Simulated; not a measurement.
# How the lattice of Ag takes up heat

Silver (Ag, space group Fm3̄m, No. 225), a = 4.002 Å. The phonons behind the curve were computed with LDA by linear response on a 4 × 4 × 4 mesh of wavevectors (a plane-wave cutoff of 1061 eV and 16 × 16 × 16 k-points).

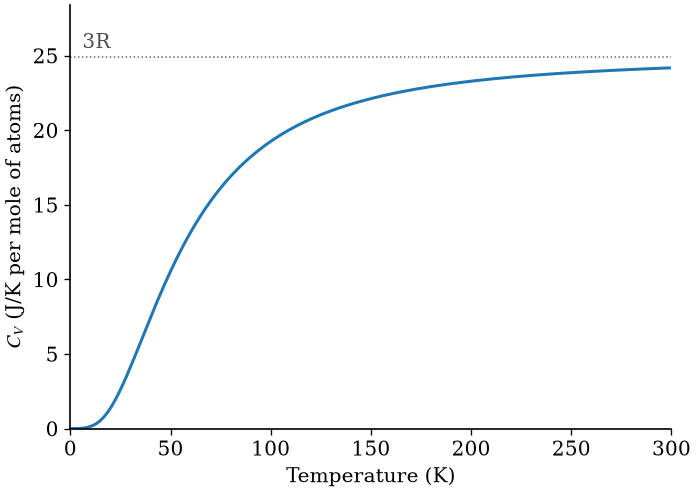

At 300 K the heat capacity is 24.2 J/K per mole of atoms, 97 % of the classical 3R = 24.9. Half of 3R is reached at 57 K and 90 % at 160 K. The highest phonon frequency is 190 cm⁻¹, which corresponds to 273 K: far below that temperature the stiffest modes are hardly excited. The calculation is harmonic and at constant volume, so a measured heat capacity at constant pressure lies somewhat higher at high temperature.

The run (DFPT phonons, LDA, Ag, 1 atom, k-mesh 16×16×16, cutoff 1061.2 eV, q-mesh 4×4×4) took 2.3 min on 4 threads of Intel Xeon Platinum 8488C (Sapphire Rapids), shared host.
